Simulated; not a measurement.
# ZrHCl: one candidate of a structure search

Aim: relax a trial structure of ZrHCl and see where it ends.

Method: DFT PBE, scalar-relativistic, plane waves, PAW.

## Step 1: The structure to begin with

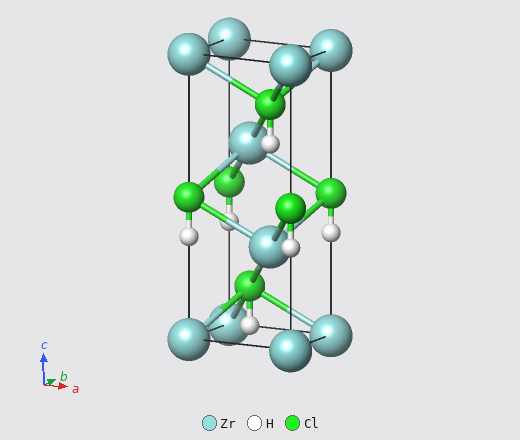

Start, viewed slightly off an axis; zirconium light teal, hydrogen white, chlorine green. The cell drawn here is the conventional one.

Coordinates:

```cif
data_structure
_symmetry_space_group_name_H-M 'R3m:H'
_symmetry_Int_Tables_number 160
_cell_length_a 4.5930
_cell_length_b 4.5930
_cell_length_c 8.9995
_cell_angle_alpha 90.000
_cell_angle_beta 90.000
_cell_angle_gamma 120.000
_cell_volume 164.41
loop_
_atom_site_label
_atom_site_type_symbol
_atom_site_symmetry_multiplicity
_atom_site_Wyckoff_symbol
_atom_site_fract_x
_atom_site_fract_y
_atom_site_fract_z
_atom_site_occupancy
Zr1 Zr 3 a 0.33333 0.66667 0.66297 1
H1 H 3 a 0.33333 0.66667 0.02400 1
Cl1 Cl 3 a 0.33333 0.66667 0.16203 1
```

A structure generator made this guess: species swapped into a database cell of KHS (R3m, No. 160), with Zr on the K sites and Cl on the S sites. Its size is a rough estimate.

## Step 2: The guess as it stands, on a coarse mesh

The input, input.yaml:

```yaml
crystal:
  lattice:
    - [2.29647795, 1.32587216, 2.99983911]
    - [-2.29647795, 1.32587216, 2.99983911]
    - [0.0, -2.65174433, 2.99983911]
  atoms:
    - { symbol: Zr, position: [0.99630159, 0.99630159, 0.99630159] }
    - { symbol: H, position: [0.35733217, 0.35733217, 0.35733217] }
    - { symbol: Cl, position: [0.49536622, 0.49536622, 0.49536622] }
basis:
  ecutwfc: 420
kpoints:
  mp_grid: { grid: [6, 6, 6] }
hamiltonian:
  xc: pbe
scf:
  occupations: { method: gaussian, width: 0.1 }
  lower_state_search: "off"
output:
  forces: true
  stress: true
  eigenvalues: true
```

The run is started by

```sh
dft run input.yaml --threads 1 --pin off --max-ram 2560MiB --backend cpu --events-out ev --progress --plain --runs-dir out
```

What it wrote, cut to the lines that bear on the results:

```text
[...]
SCF converged after 7 iterations
Free energy (F): -5275.976169 eV
[...]
E sigma→0 (E₀):  -5275.965786 eV
Entropy (-TS):   -0.020766 eV (-6.922 meV/atom)
Fermi energy:    9.455093 eV
[...]
--- Forces (eV/Å), atoms counted from 1 ---
  atom   1  Zr     0.00000000    -0.00000000     0.02922760
  atom   2  H     -0.00000000     0.00000000    -5.69249635
  atom   3  Cl     0.00000000    -0.00000000     5.66319290
[...]
--- Stress (GPa, compression-positive) ---
       -3.300526       0.000000       0.000000
       -0.000000      -3.300526      -0.000000
       -0.000000      -0.000000       8.164453
  P = ⅓ Tr σ = 0.5211 GPa (5.211 kbar)
--- Band table (eV; the first three rows and the last of 32) ---
  k-point 0: bands = ["-40.8195", "-18.8409", "-18.8409", "-18.6917", "-10.4582", "-0.1114", "2.9727", "2.9727", "6.8193", "8.2493", "8.2493", "9.4061", "9.4061", "9.6004", "13.5770", "16.3928", "17.2294", "17.2294"]
[...]
```

Wall time 2.5 s (1 thread of Intel Xeon Platinum 8488C (Sapphire Rapids), shared host); peak memory 0.4 GiB.

The probe gives pressure 0.5 GPa, largest force 5.69 eV/Å, gap on this mesh none (metal). A cheap, loose relaxation comes first.

## Step 3: Coarse relaxation

input.yaml, as its differences from that of step 2:

```diff
@@ -22 +22,6 @@
   eigenvalues: true
+relax:
+  adjacent_minimum: "off"
+  f_tol: 0.04
+  max_steps: 70
+  cell: { stress_tol: 0.4 }
```

The run is started by

```sh
dft run input.yaml --threads 1 --pin off --max-ram 2560MiB --backend cpu --events-out ev --progress --plain --runs-dir out
```

What it wrote:

```text
Warning: RAYON_NUM_THREADS=1 ignored (pool sized by the plan → 1); use --threads N
Engine: dft, x86_64-unknown-linux-gnu
Pseudopotentials: kind: paw
Pseudopotential: Zr, paw, valence charge 12, recommended cutoff 420 eV (normal), Zr.paw
Pseudopotential: H, paw, valence charge 1, recommended cutoff 420 eV (normal), H.paw
Pseudopotential: Cl, paw, valence charge 7, recommended cutoff 420 eV (normal), Cl.paw
Functional definition: PBE
  parameter kappa = 0.804
  parameter beta = 0.06672455060314922
  exchange = pbe_x(kappa = kappa, mu = beta*pi^2/3)
  correlation = pbe_c(beta = beta)
Crystal: 3 atoms, lattice volume = 54.804 Å³
Basis set: ecut = 420 eV, 1085 PW (Γ), exchange–correlation on 54×54×54 points (8 copies of the dense FFT grid, shifted against one another)
Bands: 14, of which v1, the nominal top of the filled ones, is band 10 counted from 1 (9 counted from 0)
Symmetry: 6 space group operations
Space group: R3m (ITA 160), of the structure as read, at distance tolerance 3.8e-5 Å
k-points: 32 of 216 (time reversal used)
Non-local potential: Zr, projectors of the file, l = 0: 3, l = 1: 2, l = 2: 2, l = 3: 2
Non-local potential: H, projectors of the file, l = 0: 2, l = 1: 1
Non-local potential: Cl, projectors of the file, l = 0: 2, l = 1: 2, l = 2: 2
PAW form: soft (Blöchl's): semilocal exchange-correlation on the pseudo side does not see the compensation charge
PAW one-centre angular grid: Zr, 590 points (default); XC on 64 Gauss nodes
PAW one-centre angular grid: H, 110 points (default); XC on 64 Gauss nodes
PAW one-centre angular grid: Cl, 110 points (default); XC on 64 Gauss nodes
Initial density: superposition of atomic densities (neutral atoms: chi_scale 0, normalization atom), corrected by the library's trained network
Initial wavefunctions: pseudopotential atomic-orbital guess
Functional: x = pbe(κ = 0.804, μ = 0.2195149727645171), c = pbe(β = 0.06672455060314922)
SCF iter   1: F=—  HF=-5275.976835 eV  |F-HF|=—  |Δ(HF+E_count)|=         —  Δρ=1.06e-2  dr2=3.82e-2  ethr=1.77e-3  ⟨swp⟩=5.6  Hψ=5627  notcnv=0
automatic band count: the SCF goes on with 18 bands, as 14 were too few: the levels above may hold too much charge
preconditioner: auto → Kerker (q_TF=auto, 2.306 Å⁻¹)  [metal: Δε(μ)=0.032 eV  Ē_g=8.289 eV  σ=0.100 eV  W_gap=0.18  n_scr=14 (ndim 8)  ℏωp=15.9 eV  f_vac=0.000  D(μ)=4.25/eV (n_scr^D=50)]
SCF iter   2: F=—  HF=-5275.974445 eV  |F-HF|=—  |Δ(HF+E_count)|=   2.39e-3  Δρ=6.20e-3  dr2=1.24e-2  ethr=1.91e-4  ⟨swp⟩=1.0  Hψ=832  notcnv=0
SCF iter   3: F=—  HF=-5275.975994 eV  |F-HF|=—  |Δ(HF+E_count)|=   1.55e-3  Δρ=1.23e-3  dr2=7.81e-4  ethr=6.20e-5  ⟨swp⟩=1.0  Hψ=532  notcnv=0
SCF iter   4: F=—  HF=-5275.976152 eV  |F-HF|=—  |Δ(HF+E_count)|=   1.59e-4  Δρ=2.81e-4  dr2=4.65e-5  ethr=3.90e-6  ⟨swp⟩=1.6  Hψ=619  notcnv=0
SCF iter   5: F=—  HF=-5275.976168 eV  |F-HF|=—  |Δ(HF+E_count)|=   1.58e-5  Δρ=6.36e-5  dr2=2.48e-6  ethr=2.32e-7  ⟨swp⟩=2.3  Hψ=740  notcnv=0
SCF iter   6: F=—  HF=-5275.976169 eV  |F-HF|=—  |Δ(HF+E_count)|=   5.48e-7  Δρ=1.49e-5  dr2=1.62e-7  ethr=1.24e-8  ⟨swp⟩=2.1  Hψ=749  notcnv=0
SCF iter   7: F=-5275.976169 eV  HF=-5275.976169 eV  |F-HF|=1.00e-10  |Δ(HF+E_count)|=   3.05e-8  Δρ=3.82e-6  dr2=9.50e-9  ethr=5.00e-10  ⟨swp⟩=7.3  Hψ=2185  notcnv=0
SCF 1 converged in 7 iterations: F = -5275.976169 eV  dr2 = 9.50e-9
relax step   1: F+E_penalty+E_count = -5275.97616872 eV  Δ(F+E_penalty+E_count) = +0.000e0 eV  max|allowed force component| = 5.692e0 eV/Å  Δτ_max = 0.0000 Å  P = +0.521 GPa  Ω = 54.804 Å³  (7 SCF iters, dr2 threshold 1.00e-7 eV, accepted)
Crystal: 3 atoms, lattice volume = 50.997 Å³
Basis set: ecut = 420 eV, 1017 PW (Γ), exchange–correlation on 54×54×54 points (8 copies of the dense FFT grid, shifted against one another)
Bands: 18, of which v1, the nominal top of the filled ones, is band 10 counted from 1 (9 counted from 0)
Initial density: handed on by an earlier stage of this run
Initial wavefunctions: those handed on with the density
iter 1 solved again at ethr=1.99e-4 eV; its pass at ethr=3.10e-3 eV (dr2=3.98e-2 eV) is discarded
SCF iter   1: F=—  HF=-5276.619326 eV  |F-HF|=—  |Δ(HF+E_count)|=         —  Δρ=9.03e-3  dr2=4.02e-2  ethr=1.99e-4  ⟨swp⟩=1.0  Hψ=3583  notcnv=0
preconditioner: auto → Kerker (q_TF=auto, 2.334 Å⁻¹)  [metal: Δε(μ)=0.020 eV  Ē_g=8.443 eV  σ=0.100 eV  W_gap=0.11  n_scr=14 (ndim 8)  ℏωp=16.4 eV  f_vac=0.000  D(μ)=4.50/eV (n_scr^D=50)]
SCF iter   2: F=—  HF=-5276.613541 eV  |F-HF|=—  |Δ(HF+E_count)|=   5.79e-3  Δρ=5.11e-3  dr2=1.35e-2  ethr=1.99e-4  ⟨swp⟩=1.0  Hψ=576  notcnv=0
SCF iter   3: F=—  HF=-5276.610487 eV  |F-HF|=—  |Δ(HF+E_count)|=   3.05e-3  Δρ=8.25e-4  dr2=6.79e-4  ethr=6.73e-5  ⟨swp⟩=1.6  Hψ=628  notcnv=0
SCF iter   4: F=—  HF=-5276.610361 eV  |F-HF|=—  |Δ(HF+E_count)|=   1.26e-4  Δρ=2.96e-4  dr2=4.09e-5  ethr=3.40e-6  ⟨swp⟩=2.0  Hψ=678  notcnv=0
SCF iter   5: F=—  HF=-5276.610369 eV  |F-HF|=—  |Δ(HF+E_count)|=   8.17e-6  Δρ=5.62e-5  dr2=1.33e-6  ethr=2.05e-7  ⟨swp⟩=2.3  Hψ=743  notcnv=0
SCF iter   6: F=-5276.610370 eV  HF=-5276.610370 eV  |F-HF|=2.36e-8  |Δ(HF+E_count)|=   5.32e-7  Δρ=1.15e-5  dr2=5.60e-8  ethr=1.50e-9  ⟨swp⟩=5.5  Hψ=2539  notcnv=0
SCF 2 converged in 6 iterations: F = -5276.610370 eV  dr2 = 5.60e-8
relax step   2: F+E_penalty+E_count = -5276.61036977 eV  Δ(F+E_penalty+E_count) = -6.342e-1 eV  max|allowed force component| = 4.541e0 eV/Å  Δτ_max = 0.0810 Å  P = -0.395 GPa  Ω = 50.997 Å³  energy of the carried Pulay correction = +1.264e-3 eV  (6 SCF iters, dr2 threshold 3.00e-7 eV, accepted)
Crystal: 3 atoms, lattice volume = 46.670 Å³
Basis set: ecut = 420 eV, 927 PW (Γ), exchange–correlation on 54×54×54 points (8 copies of the dense FFT grid, shifted against one another)
iter 1 solved again at ethr=5.52e-4 eV; its pass at ethr=3.10e-3 eV (dr2=1.10e-1 eV) is discarded
SCF iter   1: F=—  HF=-5277.638160 eV  |F-HF|=—  |Δ(HF+E_count)|=         —  Δρ=1.60e-2  dr2=1.11e-1  ethr=5.52e-4  ⟨swp⟩=1.0  Hψ=3578  notcnv=0
preconditioner: auto → Kerker (q_TF=auto, 2.369 Å⁻¹)  [metal: Δε(μ)=0.034 eV  Ē_g=8.835 eV  σ=0.100 eV  W_gap=0.18  n_scr=14 (ndim 8)  ℏωp=17.2 eV  f_vac=0.000  D(μ)=4.27/eV (n_scr^D=50)]
SCF iter   2: F=—  HF=-5277.622104 eV  |F-HF|=—  |Δ(HF+E_count)|=   1.61e-2  Δρ=9.12e-3  dr2=4.05e-2  ethr=5.52e-4  ⟨swp⟩=1.0  Hψ=576  notcnv=0
SCF iter   3: F=—  HF=-5277.612557 eV  |F-HF|=—  |Δ(HF+E_count)|=   9.55e-3  Δρ=1.30e-3  dr2=1.04e-3  ethr=2.03e-4  ⟨swp⟩=2.1  Hψ=694  notcnv=0
SCF iter   4: F=—  HF=-5277.612421 eV  |F-HF|=—  |Δ(HF+E_count)|=   1.36e-4  Δρ=3.34e-4  dr2=5.61e-5  ethr=5.22e-6  ⟨swp⟩=2.1  Hψ=731  notcnv=0
SCF iter   5: F=—  HF=-5277.612419 eV  |F-HF|=—  |Δ(HF+E_count)|=   2.02e-6  Δρ=8.90e-5  dr2=3.59e-6  ethr=2.81e-7  ⟨swp⟩=2.2  Hψ=757  notcnv=0
SCF iter   6: F=-5277.612420 eV  HF=-5277.612420 eV  |F-HF|=1.24e-8  |Δ(HF+E_count)|=   7.65e-7  Δρ=1.90e-5  dr2=1.81e-7  ethr=1.50e-9  ⟨swp⟩=6.2  Hψ=2650  notcnv=0
SCF 3 converged in 6 iterations: F = -5277.612420 eV  dr2 = 1.81e-7
relax step   3: F+E_penalty+E_count = -5277.61242021 eV  Δ(F+E_penalty+E_count) = -1.002e0 eV  max|allowed force component| = 3.763e0 eV/Å  Δτ_max = 0.1574 Å  P = -1.285 GPa  Ω = 46.670 Å³  energy of the carried Pulay correction = +2.816e-3 eV  (6 SCF iters, dr2 threshold 3.00e-7 eV, accepted)
[... from here on, the SCF cycles and remarks between the steps are left out ...]
relax step   4: F+E_penalty+E_count = -5278.63718976 eV  Δ(F+E_penalty+E_count) = -1.025e0 eV  max|allowed force component| = 3.040e0 eV/Å  Δτ_max = 0.1945 Å  P = -2.268 GPa  Ω = 44.708 Å³  energy of the carried Pulay correction = +3.564e-3 eV  (6 SCF iters, dr2 threshold 3.00e-7 eV, accepted)
relax step   5: F+E_penalty+E_count = -5279.39507234 eV  Δ(F+E_penalty+E_count) = -7.579e-1 eV  max|allowed force component| = 1.968e0 eV/Å  Δτ_max = 0.1949 Å  P = -2.065 GPa  Ω = 43.588 Å³  energy of the carried Pulay correction = +4.005e-3 eV  (6 SCF iters, dr2 threshold 3.00e-7 eV, accepted)
relax step   6: F+E_penalty+E_count = -5279.83811550 eV  Δ(F+E_penalty+E_count) = -4.430e-1 eV  max|allowed force component| = 1.120e0 eV/Å  Δτ_max = 0.1949 Å  P = +1.813 GPa  Ω = 41.810 Å³  energy of the carried Pulay correction = +4.726e-3 eV  (6 SCF iters, dr2 threshold 3.00e-7 eV, accepted)
relax step   7: F+E_penalty+E_count = -5280.04965584 eV  Δ(F+E_penalty+E_count) = -2.115e-1 eV  max|allowed force component| = 9.303e-1 eV/Å  Δτ_max = 0.1965 Å  P = -2.731 GPa  Ω = 44.867 Å³  energy of the carried Pulay correction = +3.503e-3 eV  (6 SCF iters, dr2 threshold 3.00e-7 eV, accepted)
relax step   8: F+E_penalty+E_count = -5280.24121178 eV  Δ(F+E_penalty+E_count) = -1.916e-1 eV  max|allowed force component| = 1.429e0 eV/Å  Δτ_max = 0.1952 Å  P = +0.926 GPa  Ω = 43.558 Å³  energy of the carried Pulay correction = +4.017e-3 eV  (6 SCF iters, dr2 threshold 3.00e-7 eV, accepted)
relax step   9: F+E_penalty+E_count = -5280.26772570 eV  Δ(F+E_penalty+E_count) = -2.651e-2 eV  max|allowed force component| = 1.177e0 eV/Å  Δτ_max = 0.1944 Å  P = +1.326 GPa  Ω = 44.414 Å³  energy of the carried Pulay correction = +3.679e-3 eV  (6 SCF iters, dr2 threshold 3.00e-7 eV, accepted)
relax step  10: F+E_penalty+E_count = -5280.35333238 eV  Δ(F+E_penalty+E_count) = -8.561e-2 eV  max|allowed force component| = 6.146e-1 eV/Å  Δτ_max = 0.0954 Å  P = -2.935 GPa  Ω = 44.924 Å³  energy of the carried Pulay correction = +3.481e-3 eV  (6 SCF iters, dr2 threshold 3.00e-7 eV, accepted)
relax step  11: F+E_penalty+E_count = -5280.41912109 eV  Δ(F+E_penalty+E_count) = -6.579e-2 eV  max|allowed force component| = 5.226e-2 eV/Å  Δτ_max = 0.1395 Å  P = +0.264 GPa  Ω = 44.345 Å³  energy of the carried Pulay correction = +3.706e-3 eV  (6 SCF iters, dr2 threshold 3.00e-7 eV, accepted)
relax step  12: F+E_penalty+E_count = -5280.42367931 eV  Δ(F+E_penalty+E_count) = -4.558e-3 eV  max|allowed force component| = 6.294e-2 eV/Å  Δτ_max = 0.0340 Å  P = +0.078 GPa  Ω = 44.653 Å³  energy of the carried Pulay correction = +3.586e-3 eV  (5 SCF iters, dr2 threshold 3.00e-7 eV, accepted)
relax step  13: F+E_penalty+E_count = -5280.43165450 eV  Δ(F+E_penalty+E_count) = -7.975e-3 eV  max|allowed force component| = 1.877e-1 eV/Å  Δτ_max = 0.1213 Å  P = -0.138 GPa  Ω = 45.744 Å³  energy of the carried Pulay correction = +3.166e-3 eV  (6 SCF iters, dr2 threshold 3.00e-7 eV, accepted)
relax step  14: F+E_penalty+E_count = -5280.43400291 eV  Δ(F+E_penalty+E_count) = -2.348e-3 eV  max|allowed force component| = 3.584e-2 eV/Å  Δτ_max = 0.0166 Å  P = -0.012 GPa  Ω = 45.755 Å³  energy of the carried Pulay correction = +3.161e-3 eV  (5 SCF iters, dr2 threshold 3.00e-7 eV, accepted)
Basis set: ecut = 420 eV, 891 PW (Γ), exchange–correlation on 50×50×50 points (8 copies of the dense FFT grid, shifted against one another)
Initial wavefunctions: pseudopotential atomic-orbital guess (no wavefunctions were taken with the density)
iter 1 solved again at ethr=2.33e-6 eV; its pass at ethr=3.10e-3 eV (dr2=4.66e-4 eV) is discarded
SCF iter   1: F=—  HF=-5280.432391 eV  |F-HF|=—  |Δ(HF+E_count)|=         —  Δρ=2.17e-4  dr2=2.19e-6  ethr=2.33e-6  ⟨swp⟩=2.0  Hψ=4210  notcnv=0
eigensolver tolerance schedule: the retry pair's looser diagonalisation over-reported the residual by 211.88 of it (diagonalisation noise at 0.19 of the residual, at the tolerance the schedule requests for it); recorded, not acted on — ethr = c·dr2/N_el stays at c = 1.0e-1
preconditioner: auto → Kerker (q_TF=auto, 2.377 Å⁻¹)  [metal: Δε(μ)=0.114 eV  Ē_g=11.837 eV  σ=0.100 eV  W_gap=0.47  n_scr=14 (ndim 8)  ℏωp=19.0 eV  f_vac=0.000  D(μ)=1.18/eV (n_scr^D=6)]
SCF iter   2: F=—  HF=-5280.432405 eV  |F-HF|=—  |Δ(HF+E_count)|=   1.40e-5  Δρ=1.16e-4  dr2=6.11e-7  ethr=1.10e-8  ⟨swp⟩=2.0  Hψ=842  notcnv=0
SCF iter   3: F=—  HF=-5280.432410 eV  |F-HF|=—  |Δ(HF+E_count)|=   4.53e-6  Δρ=4.53e-6  dr2=5.48e-9  ethr=3.06e-9  ⟨swp⟩=2.1  Hψ=745  notcnv=0
SCF iter   4: F=-5280.432410 eV  HF=-5280.432410 eV  |F-HF|=5.76e-10  |Δ(HF+E_count)|=   2.83e-9  Δρ=1.81e-6  dr2=7.53e-10  ethr=9.60e-12  ⟨swp⟩=4.8  Hψ=1969  notcnv=0
SCF 15 converged in 4 iterations: F = -5280.432410 eV  dr2 = 7.53e-10
relax step  15: F+E_penalty+E_count = -5280.43240992 eV  Δ(F+E_penalty+E_count) = +1.593e-3 eV  max|allowed force component| = 3.556e-2 eV/Å  Δτ_max = 0.0000 Å  P = -0.051 GPa  Ω = 45.755 Å³  stress off target by 1.91e-1 GPa  SCF on the basis re-selected at this cell (its energy is not comparable with the rows above)  (4 SCF iters)
basis re-selected at this cell: Δ(F+E_penalty+E_count) = +1.593e-3 eV, ΔP = -0.039 GPa vs the last step (what re-selecting the basis moved, of the pressure what is left beyond the Pulay correction that the steps carried, after the strain that the cell walked since its last selection, with what the two solves' SCF thresholds leave and, on support functions, any second-order correction that the steps lacked; it is no measure of the basis error at this ecutwfc). The dense FFT grid was sized anew with the basis: this SCF ran on 25×25×25 points, the steps before it on 27×27×27, so part of this shift can come from that change (see relax.cell in the input reference). This SCF's stress stands 1.91e-1 GPa from its target on what of the cell is left free (relax.cell.stress_tol is 4.00e-1 GPa) and its largest allowed force component is 3.56e-2 eV/Å (relax.f_tol is 4.00e-2 eV/Å): within both
SCF converged after 4 iterations
Free energy (F): -5280.432410 eV
Harris-Foulkes:  -5280.432410 eV  (|F-HF|=5.76e-10)
Internal energy: -5280.426525 eV  (E = F + TS)
E sigma→0 (E₀):  -5280.429468 eV
Entropy (-TS):   -0.005885 eV (-1.962 meV/atom)
Fermi energy:    11.432356 eV
--- Per-component energies (eV) ---
  E_band       = -130.019819
  E_kinetic    = 510.067983
  E_local      = -945.157622  (includes V_loc(G=0)·N_el)
  E_nonlocal   = 110.324376
  E_hartree    = 299.041786
  E_xc         = -278.191187
  E_vxc        = -325.359377  (∫ρ·V_xc dr)
  E_paw        = -3614.005714  (= ΣΔE_a)
  E_vpaw       = -77.978138  (= ΣTr[D̂ρ^β])
  E_aug_tail   = -0.000999  (compensation charges beyond the density's cutoff)
  E_ewald      = -1362.505148
  E_smearing   = -0.005885  (= −TS)
  E_closure    = 0.000000  (closes the sum)
  Σ components = -5280.432410   (vs F -5280.432410, Δ=0.00e0)
--- Forces (eV/Å), atoms counted from 1 ---
  atom   1  Zr    -0.00000000    -0.00000000     0.03291789
  atom   2  H     -0.00000000     0.00000000    -0.03555488
  atom   3  Cl     0.00000000    -0.00000000     0.00264014
  max |Σ_I F_I| component: 3.15e-6 eV/Å
--- Stress (GPa, compression-positive) ---
        0.018478      -0.000000      -0.000000
       -0.000000       0.018478       0.000000
       -0.000000       0.000000      -0.190749
  P = ⅓ Tr σ = -0.0513 GPa (-0.513 kbar)
--- Band table (eV; the first three rows and the last of 32) ---
  k-point 0: bands = ["-38.5574", "-16.6849", "-16.6849", "-16.3654", "-7.4101", "4.0756", "4.0756", "5.1986", "6.4541", "11.1678", "11.1678", "12.8949", "14.3739", "14.3739", "16.7353", "16.7353", "17.1731", "19.9910"]
  k-point 1: bands = ["-38.5549", "-16.7243", "-16.6850", "-16.3808", "-7.2981", "3.6194", "4.2246", "5.0505", "7.2395", "10.8054", "11.2868", "12.9571", "13.6582", "13.7820", "16.2172", "17.7425", "17.9340", "20.3842"]
  k-point 2: bands = ["-38.5499", "-16.8098", "-16.6854", "-16.4021", "-7.0750", "3.0473", "4.5558", "4.9422", "7.9705", "10.2114", "11.8119", "12.5848", "12.6933", "13.9422", "15.6364", "19.2457", "19.4938", "20.5415"]
  k-point 31: bands = ["-38.5338", "-16.7495", "-16.7495", "-16.5838", "-7.0072", "3.8217", "3.8217", "3.9464", "7.3408", "12.4622", "12.4622", "13.8554", "13.8838", "13.8838", "16.5319", "17.4674", "17.4674", "20.7995"]
--- Relaxed structure (14 steps of the walk, 14 accepted, 1 SCFs on fresh bases) ---
  F+E_penalty+E_count = -5280.43240992 eV   max|allowed force component| = 3.556e-2 eV/Å   (the final SCF, on the basis selected at the relaxed cell)
  cell:  # Å, volume = 45.7555 Å³
    - [2.201949009812338, 1.2712958520434618, 2.724192387619221]
    - [-2.201949009812338, 1.2712958520434618, 2.724192387619221]
    - [5.21019714779102e-33, -2.542591708627488, 2.724192385500281]
  atoms:
    - { symbol: Zr, position: [0.9689146764363412, 0.9689146764363412, 0.968914676436341] }
    - { symbol: H, position: [0.22406931118067797, 0.22406931118067797, 0.22406931118067794] }
    - { symbol: Cl, position: [0.6560159923829806, 0.6560159923829806, 0.6560159923829805] }
```

It took 34 s on 1 thread of Intel Xeon Platinum 8488C (Sapphire Rapids), shared host; peak memory 0.43 GiB.

Relaxation path:

| step | E - E(step 1) (eV/cell) | largest force component (eV/Å) | pressure (GPa) | volume (Å³) |
| --- | --- | --- | --- | --- |
| 1 | 0.0000 | 5.6925 | 0.52 | 54.80 |
| 2 | -0.6342 | 4.5412 | -0.40 | 51.00 |
| 3 | -1.6363 | 3.7635 | -1.28 | 46.67 |
| 4 | -2.6610 | 3.0398 | -2.27 | 44.71 |
| 5 | -3.4189 | 1.9681 | -2.07 | 43.59 |
| 6 | -3.8619 | 1.1201 | 1.81 | 41.81 |
| 7 | -4.0735 | 0.9303 | -2.73 | 44.87 |
| 8 | -4.2650 | 1.4289 | 0.93 | 43.56 |
| 9 | -4.2916 | 1.1770 | 1.33 | 44.41 |
| 10 | -4.3772 | 0.6146 | -2.94 | 44.92 |
| 11 | -4.4430 | 0.0523 | 0.26 | 44.35 |
| 12 | -4.4475 | 0.0629 | 0.08 | 44.65 |
| 13 | -4.4555 | 0.1877 | -0.14 | 45.74 |
| 14 | -4.4578 | 0.0358 | -0.01 | 45.76 |
| 15 | -4.4562 | 0.0356 | -0.05 | 45.76 |

Step 1 is the start. Step 15 repeats the geometry before it on a plane-wave basis chosen anew for that cell, so its energy need not be comparable with the rows above.

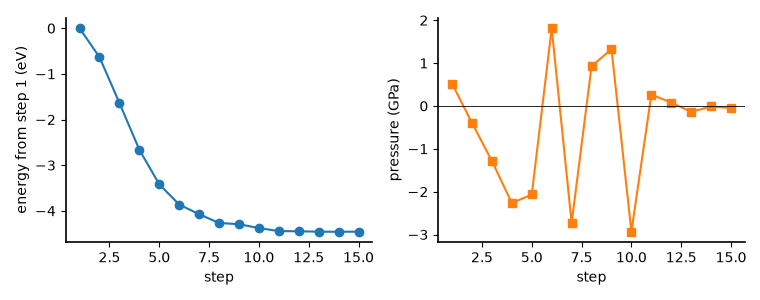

Energy and pressure along the relaxation.

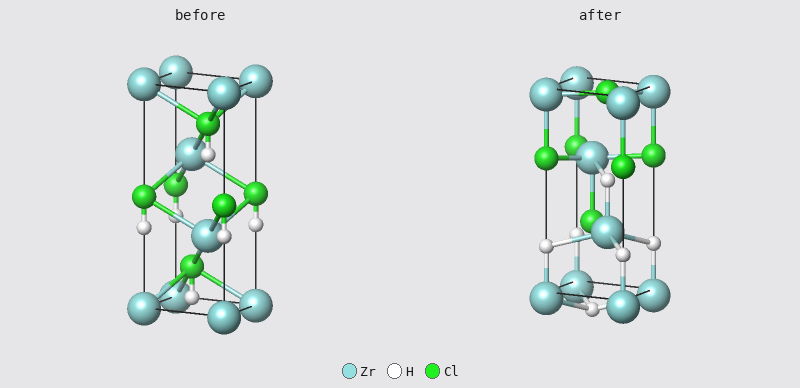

Before and after, at one scale.

Lengths and angles in the start's conventional setting:

|  | before | after | change |
| --- | --- | --- | --- |
| a (Å) | 4.593 | 4.404 | -4.1 % |
| b (Å) | 4.593 | 4.404 | -4.1 % |
| c (Å) | 9.000 | 8.173 | -9.2 % |
| volume (Å³/atom) | 18.27 | 15.25 | -16.5 % |
| shortest distance (Å) | 1.242 | 2.085 | +67.9 % |
| space group (0.01 Å) | R3m | R3m | same |

The run keeps the 6 symmetry operations of the start, so it could not have lowered the symmetry.

[end of part 1 of 2]
